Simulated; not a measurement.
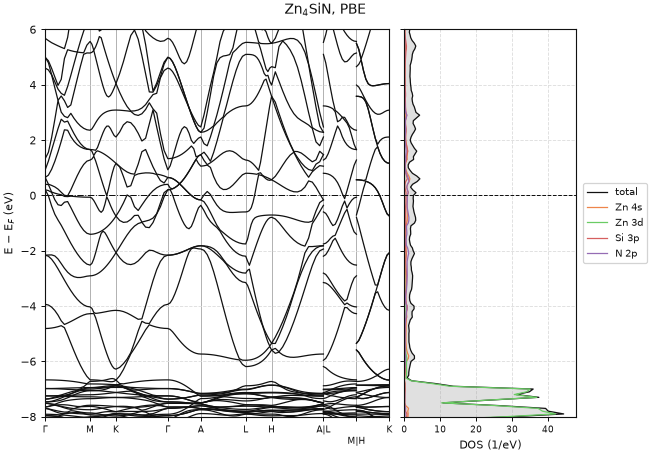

Band structure and density of states. Energies are counted from the Fermi level. The partial curves are projected on Löwdin-orthogonalised atomic shells; they sum to less than the total at higher energies, where shells without a projector contribute.

> Which Bravais lattice do the labels of the path belong to?

A hexagonal (primitive) lattice: the path Γ–M–K–Γ–A–L–H–A|L–M|H–K runs through the special points of its Brillouin zone.

The input:

```
crystal:
  lattice:
    - [4.3987790593, 0.0, 0.0]
    - [-2.1993895296, 3.809454411, 0.0]
    - [0.0, 0.0, 5.1798191706]
  atoms:
    - { symbol: Zn, position: [0.3333333333, 0.6666666667, 0.7537207147] }
    - { symbol: Zn, position: [0.3333333333, 0.6666666667, 0.2462792853] }
    - { symbol: Zn, position: [0.6666666667, 0.3333333333, 0.7537207147] }
    - { symbol: Zn, position: [0.6666666667, 0.3333333333, 0.2462792853] }
    - { symbol: Si, position: [0.0, 0.0, 0.5] }
    - { symbol: "N", position: [0.0, 0.0, 0.0] }
basis:
  ecutwfc: 420
kpoints:
  mp_grid: { grid: [12, 12, 8] }
  band_path:
    path:
      - [[0.0, 0.0, 0.0], [0.5, 0.0, 0.0], [0.33333333, 0.33333333, 0.0], [0.0, 0.0, 0.0], [0.0, 0.0, 0.5], [0.5, 0.0, 0.5], [0.33333333, 0.33333333, 0.5], [0.0, 0.0, 0.5]]
      - [[0.5, 0.0, 0.5], [0.5, 0.0, 0.0]]
      - [[0.33333333, 0.33333333, 0.5], [0.33333333, 0.33333333, 0.0]]
    npoints: 14
hamiltonian:
  xc: pbe
scf:
  occupations: { method: gaussian, width: 0.1 }
  n_extra_bands: 15
output:
  forces: true
  stress: true
  eigenvalues: true
  populations: true
  dos: { projected: true, de: 0.02, nscf_kmesh: { grid: [15, 15, 10] } }
  bader: true
  write_density: true
  write_potential: true
  elf: true
  volumetric_format: npy
```

Run as:
```bash
dft run input.yaml --threads 1 --pin off --max-ram 2560MiB --backend cpu --events-out ev --progress --plain --runs-dir out
```

> Metal, semiconductor or insulator?

A metal: 4 bands cross the Fermi level along this path.

> What is the density of states at the Fermi level?

The density of states at the Fermi level is about 2.6 per eV and cell (mean within 0.25 eV), or 0.44 per atom.

> Where is the centre of the Zn 3d band?

Over the range shown, the centre of the Zn 3d weight lies 7.4 eV below the Fermi level, and the shell is essentially full.

> What carries the states at the Fermi level?

By projected weight, the states within 0.3 eV of the Fermi level are N 2p (40 %), Zn 4s (40 %) and Si 3p (20 %).

The structure is an invented one, so it need not be a known or stable phase. The electron count is odd and the run has no spin polarisation, so a magnetic state may lie lower.

The PBE single point behind this (6 atoms in its input) needed 54 s (wall time) on one thread of Intel Xeon 6975P-C (Granite Rapids), with a peak memory of 0.68 GiB. The host was shared, and the program was a development build.
